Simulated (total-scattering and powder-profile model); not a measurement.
# EuCu₂Ge₂: the same G(r) from short and from long data

EuCu₂Ge₂ (space group I4/mmm, No. 139), a = 4.167 Å and c = 10.176 Å (computed by DFT). G(r) was computed from the structure for neutrons, with the data cut at Q = 8 and 25 Å⁻¹.

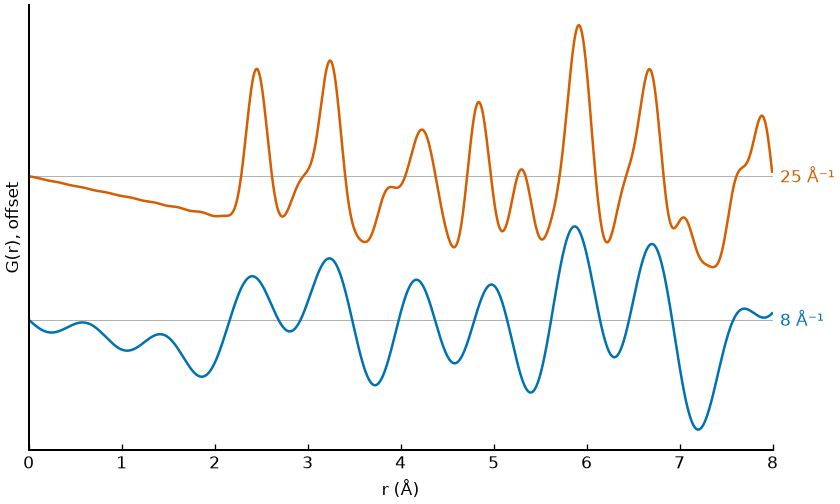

Two distances can be told apart only if they differ by about π/Q_max, which is 0.39 Å at 8 Å⁻¹ and 0.13 Å at 25 Å⁻¹. Thermal motion sets another limit: the pairs at the first distance alone give a peak about 0.25 Å wide, however far the data go. The cut also leaves ripples around every peak, with a period of about 2π/Q_max, 0.79 Å in the lowest curve. They are no distances, though they look like small peaks. Whether EuCu₂Ge₂ takes this structure at room conditions isn't tested here.
